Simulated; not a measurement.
# BSiH (singlet): from Hartree-Fock to the top rungs at scale of all distances = 2.447, 6-31G, part 2 of 2

Gaussian basis; 6-31G, core rule «outside noble gas», up to 6 orbitals frozen. The steps go on from the part before.

## 10. CASSCF and MRCISD+Q, 2 electrons in 2 orbitals

Input file in.yaml:

```yaml
crystal:
  periodic: [false, false, false]
  atoms:
    - {symbol: Si, position_ang: [0.000000, 0.000000, 0.426342]}
    - {symbol: B, position_ang: [0.000000, 0.000000, -4.562005]}
    - {symbol: H, position_ang: [0.000000, 0.000000, 4.135663]}
basis:
  gaussian: {orbitals: 6-31G}
correlation: {method: fic_mrcisd_q, electrons: outside_noble_gas, active_space: {window: {electrons: 2, orbitals: 2}}}
```

Command:

```
> dft run in.yaml --threads 1 --pin off --events-out ev --progress --plain --max-ram 2393MiB
```

The log of the run (excerpt; [...] marks lines left out):

```text
Functional definition: HF
  name "HF"
  cite "Fock, Z. Phys. 61, 126 (1930) doi:10.1007/BF01340294"
  parent pbe
[...]
299 factors; integrals over basis functions are off by at most 3.7e-4 eV
[...]
mean field -8533.53995591 eV, -313.6018091386 hartree, gradient 2.5e-6 eV, S^2 0.000000; 25 other end points of the search recorded, 0 dependent functions left out; unrestricted orbitals would lower it
reference -8533.40122780 eV, -313.5967109747 hartree; 10, 10 occupied and 14, 14 virtual orbitals, 299 factors
state -8538.60989414 eV, -313.7881259319 hartree
contracted CI cycle   1: correlation 0.00000000 eV, 0.0000000000 hartree, residual 6.99e0 eV
contracted CI cycle   2: correlation -1.97963314 eV, -0.0727501759 hartree, residual 1.41e0 eV
contracted CI cycle   3: correlation -2.05128798 eV, -0.0753834430 hartree, residual 3.18e-1 eV
[...]
contracted CI cycle  10: correlation -2.06205641 eV, -0.0757791753 hartree, residual 1.31e-2 eV
contracted CI cycle  11: correlation -2.06206629 eV, -0.0757795385 hartree, residual 9.33e-3 eV
contracted CI cycle  12: correlation -2.06207069 eV, -0.0757797001 hartree, residual 5.48e-3 eV
contracted CI cycle  13: correlation -2.06207325 eV, -0.0757797942 hartree, residual 5.08e-3 eV
contracted CI cycle  14: correlation -2.06207523 eV, -0.0757798669 hartree, residual 5.45e-3 eV
contracted CI cycle  15: correlation -2.06207785 eV, -0.0757799632 hartree, residual 5.64e-3 eV
contracted CI cycle  16: correlation -2.06207970 eV, -0.0757800314 hartree, residual 3.95e-3 eV
contracted CI cycle  17: correlation -2.06208034 eV, -0.0757800547 hartree, residual 1.84e-3 eV
contracted CI cycle  18: correlation -2.06208046 eV, -0.0757800593 hartree, residual 8.17e-4 eV
state -8538.60989414 eV, -313.7881259319 hartree; corrected -8540.91252685 eV, -313.8727461234 hartree
Total energy: -8540.91252685 eV, -313.8727461234 hartree
```

It took 1.3 s on 1 thread of Arm Neoverse V1, shared host.

From the report: 4 determinants; active occupations 1.01, 0.99.

## 11. CASSCF and NEVPT2, 2 electrons in 2 orbitals

Changes to in.yaml since step 10:

```diff
@@ -8,2 +8,2 @@
   gaussian: {orbitals: 6-31G}
-correlation: {method: fic_mrcisd_q, electrons: outside_noble_gas, active_space: {window: {electrons: 2, orbitals: 2}}}
+correlation: {method: sc_nevpt2, electrons: outside_noble_gas, active_space: {window: {electrons: 2, orbitals: 2}}}
```

The command is unchanged.

The log of the run (excerpt; [...] marks lines left out):

```text
Functional definition: HF
  name "HF"
  cite "Fock, Z. Phys. 61, 126 (1930) doi:10.1007/BF01340294"
  parent pbe
[...]
299 factors; integrals over basis functions are off by at most 3.7e-4 eV
[...]
mean field -8533.53995591 eV, -313.6018091386 hartree, gradient 2.5e-6 eV, S^2 0.000000; 25 other end points of the search recorded, 0 dependent functions left out; unrestricted orbitals would lower it
reference -8533.40122780 eV, -313.5967109747 hartree; 10, 10 occupied and 14, 14 virtual orbitals, 299 factors
state -8538.60989414 eV, -313.7881259319 hartree
state -8538.60989414 eV, -313.7881259319 hartree; corrected -8539.87465666 eV, -313.8346050974 hartree
Total energy: -8539.87465666 eV, -313.8346050974 hartree
```

Run time: 1.1 s. Hardware: 1 thread of Arm Neoverse V1, shared host.

From the report: 4 determinants; active occupations 1.01, 0.99.

## 12. CASSCF and MRCISD+Q, 8 electrons in 9 orbitals

Changes to in.yaml since step 11:

```diff
@@ -8,2 +8,2 @@
   gaussian: {orbitals: 6-31G}
-correlation: {method: sc_nevpt2, electrons: outside_noble_gas, active_space: {window: {electrons: 2, orbitals: 2}}}
+correlation: {method: fic_mrcisd_q, electrons: outside_noble_gas, active_space: {window: {electrons: 8, orbitals: 9}, shells: [{species: B, l: s, shell: 2}, {species: B, l: p, shell: 2}, {species: H, l: s, shell: 1}, {species: Si, l: s, shell: 3}, {species: Si, l: p, shell: 3}]}}
```

The command is unchanged.

The log of the run (excerpt; [...] marks lines left out):

```text
Functional definition: HF
  name "HF"
  cite "Fock, Z. Phys. 61, 126 (1930) doi:10.1007/BF01340294"
  parent pbe
[...]
477 factors; integrals over basis functions are off by at most 6.2e-8 eV
[...]
mean field -8533.53997959 eV, -313.6018100088 hartree, gradient 2.3e-6 eV, S^2 0.000000; 25 other end points of the search recorded, 0 dependent functions left out; unrestricted orbitals would lower it
reference -8533.53997959 eV, -313.6018100088 hartree; 10, 10 occupied and 14, 14 virtual orbitals, 477 factors
state -8541.53282719 eV, -313.8955417403 hartree
contracted CI cycle   1: correlation 0.00000000 eV, 0.0000000000 hartree, residual 4.11e0 eV
contracted CI cycle   2: correlation -0.50130201 eV, -0.0184225092 hartree, residual 6.34e-1 eV
contracted CI cycle   3: correlation -0.51319799 eV, -0.0188596784 hartree, residual 1.37e-1 eV
contracted CI cycle   4: correlation -0.51365593 eV, -0.0188765074 hartree, residual 2.95e-2 eV
contracted CI cycle   5: correlation -0.51367926 eV, -0.0188773645 hartree, residual 5.60e-3 eV
contracted CI cycle   6: correlation -0.51367998 eV, -0.0188773912 hartree, residual 1.69e-3 eV
contracted CI cycle   7: correlation -0.51368004 eV, -0.0188773935 hartree, residual 3.67e-4 eV
state -8541.53282719 eV, -313.8955417403 hartree; corrected -8542.05495610 eV, -313.9147296240 hartree
Total energy: -8542.05495610 eV, -313.9147296240 hartree
Checks for a lower state left out: starts, orbital_swaps
```

It took 10 s on 1 thread of Arm Neoverse V1, shared host; peak memory 0.31 GiB.

From the report: 7,840 determinants; active occupations 1.96, 1.89, 1.22, 1.00, 1.00, 0.78, 0.06, 0.06, 0.04.

## 13. CASSCF and NEVPT2, 8 electrons in 9 orbitals

Input file in.yaml:

```yaml
crystal:
  periodic: [false, false, false]
  atoms:
    - {symbol: Si, position_ang: [0.000000, 0.000000, 0.426342]}
    - {symbol: B, position_ang: [0.000000, 0.000000, -4.562005]}
    - {symbol: H, position_ang: [0.000000, 0.000000, 4.135663]}
basis:
  gaussian: {orbitals: 6-31G}
correlation: {method: sc_nevpt2, electrons: outside_noble_gas, active_space: {window: {electrons: 8, orbitals: 9}, shells: [{species: B, l: s, shell: 2}, {species: B, l: p, shell: 2}, {species: H, l: s, shell: 1}, {species: Si, l: s, shell: 3}, {species: Si, l: p, shell: 3}]}}
```

Same command.

The log of the run (excerpt; [...] marks lines left out):

```text
Functional definition: HF
  name "HF"
  cite "Fock, Z. Phys. 61, 126 (1930) doi:10.1007/BF01340294"
  parent pbe
[...]
477 factors; integrals over basis functions are off by at most 6.2e-8 eV
[...]
mean field -8533.53997959 eV, -313.6018100088 hartree, gradient 2.3e-6 eV, S^2 0.000000; 25 other end points of the search recorded, 0 dependent functions left out; unrestricted orbitals would lower it
reference -8533.53997959 eV, -313.6018100088 hartree; 10, 10 occupied and 14, 14 virtual orbitals, 477 factors
state -8541.53282719 eV, -313.8955417403 hartree
state -8541.53282719 eV, -313.8955417403 hartree; corrected -8541.83937590 eV, -313.9068071977 hartree
Total energy: -8541.83937590 eV, -313.9068071977 hartree
Checks for a lower state left out: starts, orbital_swaps
```

Run time: 8.5 s. Hardware: 1 thread of Arm Neoverse V1, shared host.

From the report: 7,840 determinants; active occupations 1.96, 1.89, 1.22, 1.00, 1.00, 0.78, 0.06, 0.06, 0.04.

## 14. Full CI

Input file in.yaml:

```yaml
crystal:
  periodic: [false, false, false]
  atoms:
    - {symbol: Si, position_ang: [0.000000, 0.000000, 0.426342]}
    - {symbol: B, position_ang: [0.000000, 0.000000, -4.562005]}
    - {symbol: H, position_ang: [0.000000, 0.000000, 4.135663]}
basis:
  gaussian: {orbitals: 6-31G}
correlation: {method: fci, electrons: outside_noble_gas}
```

Launched as before.

The log of the run (excerpt; [...] marks lines left out):

```text
Functional definition: HF
  name "HF"
  cite "Fock, Z. Phys. 61, 126 (1930) doi:10.1007/BF01340294"
  parent pbe
[...]
477 factors; integrals over basis functions are off by at most 6.2e-8 eV
[...]
mean field -8533.53997959 eV, -313.6018100088 hartree, gradient 2.3e-6 eV, S^2 0.000000; 25 other end points of the search recorded, 0 dependent functions left out; unrestricted orbitals would lower it
[...]
determinant -8533.40127950 eV, -313.5967128744 hartree, with singles and doubles -8539.05654455 eV, -313.8045400317 hartree
determinant -8533.11358185 eV, -313.5861401809 hartree, with singles and doubles -8538.96504391 eV, -313.8011774452 hartree
determinant -8532.72629199 eV, -313.5719075412 hartree, with singles and doubles -8539.00737097 eV, -313.8027329360 hartree
determinant -8533.40127950 eV, -313.5967128744 hartree, with singles and doubles -8540.76684436 eV, -313.8673923905 hartree
determinant -8533.11358185 eV, -313.5861401809 hartree, with singles and doubles -8540.78366189 eV, -313.8680104233 hartree
determinant -8532.72629199 eV, -313.5719075412 hartree, with singles and doubles -8540.68190531 eV, -313.8642709381 hartree
unrestricted determinant -8539.68247172 eV, -313.8275424309 hartree, S^2 2.0004
6 core orbitals not correlated: weight in the atoms' cores, before any rotation towards them, 1.000 or more for the frozen orbitals, at most 0.000 for the correlated occupied ones
reference -8533.40127950 eV, -313.5967128744 hartree; 4, 4 occupied and 14, 14 virtual orbitals, 477 factors
state -8542.05375603 eV, -313.9146855221 hartree
6 core orbitals not correlated: weight in the atoms' cores, before any rotation towards them, 1.000 or more for the frozen orbitals, at most 0.000 for the correlated occupied ones
state -8542.05367776 eV, -313.9146826458 hartree
Total energy: -8542.05375603 eV, -313.9146855221 hartree
```

Run time: 2.5 min. Hardware: 1 thread of Arm Neoverse V1, shared host; peak memory 0.4 GiB.

From the report: 2,340,800 determinants, symmetry B1.

## 15. How many determinants matter

Natural occupations of the FCI state about the gap (report; correlated orbitals 1 to 10): 1.950, 1.885, 1.237, 0.997, 0.989, 0.747, 0.064, 0.053, 0.047, 0.007. The count of effectively unpaired electrons, Σ n²(2 − n)², is 3.86; a single determinant of this spin has 0.

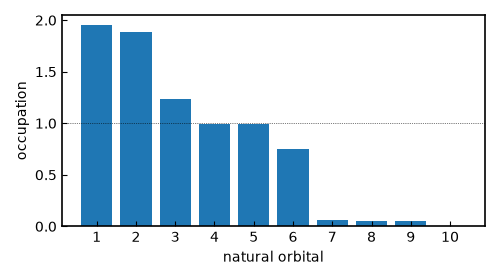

Natural occupations of the FCI state.

## 16. The ladder

The yardstick is full CI for this spin, exact in this basis with these frozen cores. Rows without a time come out of other runs: HF, MP2 and CCSD of CCSD(T), CCSDT of CCSDT(Q), CASSCF and MRCISD of the multireference runs.

Differences are taken before rounding.

```csv
method,energy from the lowest RHF (meV),from FCI (meV),time
RHF,0.0,+8513.8,
UHF,-6681.1,+1832.7,0.9 s
RMP2,-4770.3,+3743.5,
UMP2,-7696.9,+816.9,
CISD,-5504.3,+3009.5,0.87 s
RCCSD,-8259.9,+253.9,
UCCSD,-8470.2,+43.6,
RCCSD(T),-10946.3,-2432.5,2.6 s
UCCSD(T),-8487.1,+26.7,9 s
RCCSDT,-8907.8,-394.0,
UCCSDT,-8510.0,+3.9,
CISDTQ,-8095.7,+418.1,6 s
RCCSDT(Q),-9757.3,-1243.5,5.5 s
UCCSDT(Q),-8511.3,+2.5,21 s
CASSCF valence,-7992.9,+520.9,
NEVPT2 valence,-8299.4,+214.4,8.5 s
MRCISD valence,-8506.6,+7.2,
MRCISD+Q valence,-8515.0,-1.2,10 s
FCI,-8513.8,0,2.5 min
```

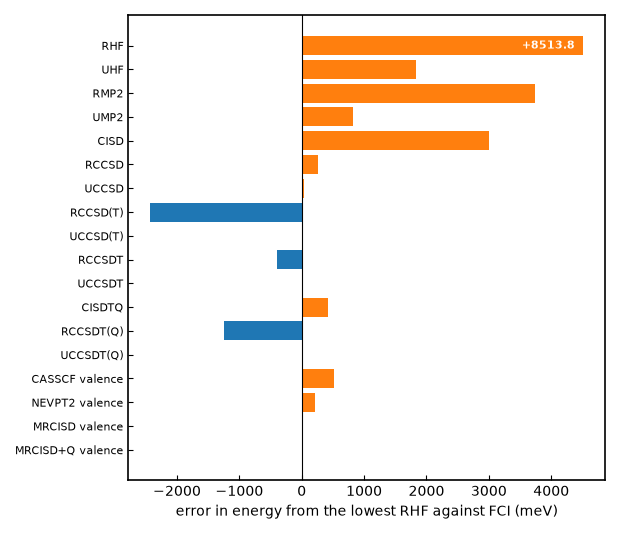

Deviations from FCI, method by method. Bars with a number in them are cut short.

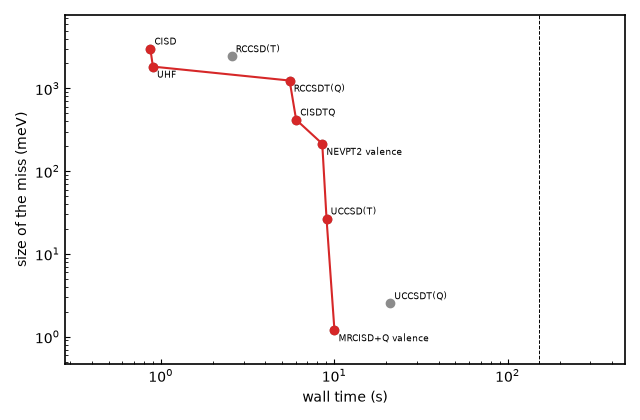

Accuracy for the time spent; red marks the levels that beat every quicker one drawn (of those quicker than the yardstick), and the dashed line is the time of FCI. Times are from a shared host.

Left out of the table: CASSCF pair, NEVPT2 pair, MRCISD pair, MRCISD+Q pair (the active space lost an orbital or holds another state than full CI finds).

The program flags RCCSD(T), RCCSDT(Q) as in doubt (see the logs), so those rows may rest on another solution; read them beside their warnings.

## 17. What came out

The summary covers parts 1 to 2.

| quantity | value |
| --- | --- |
| FCI below the RHF energy | -8.5138 eV |
| RMP2 from FCI | +3743.5 meV |
| UMP2 from FCI | +816.9 meV |
| RCCSD from FCI | +253.9 meV |
| RCCSD(T) from FCI | -2432.5 meV |
| UCCSD(T) from FCI | +26.7 meV |
| RCCSDT(Q) from FCI | -1243.5 meV |
| UCCSDT(Q) from FCI | +2.5 meV |
| NEVPT2 valence from FCI | +214.4 meV |
| MRCISD+Q valence from FCI | -1.2 meV |
| levels within 1 kcal/mol (43 meV) | UCCSD(T), UCCSDT, UCCSDT(Q), MRCISD valence, MRCISD+Q valence |
| T1 diagnostic | 0.275 |
| effectively unpaired electrons | 3.86 |

RCCSD(T) lands -2432.5 meV from the yardstick (28.6 % of the correlation energy). CCSD(T) misses by -2432.5 meV on the restricted determinant and by +26.7 meV on the unrestricted one; the two need not hold the same state or core. RCCSD(T), RCCSDT, RCCSDT(Q) fall below full CI, which methods that aren't variational can do. With 3.9 effectively unpaired electrons against 0 the state is strongly multireference. Of the multireference levels listed MRCISD+Q valence comes nearest in total energy (-1.2 meV), which doesn't show that its space is the better one. Coupled cluster took another determinant than the lowest Hartree-Fock one. These misses are within one basis, not against nature.

MRCISD+Q valence reaches 1.2 meV from the reference in 10 s, where FCI took 2.5 min; the quickest level in the cost chart, CISD, takes 0.87 s and misses by 3009.5 meV.
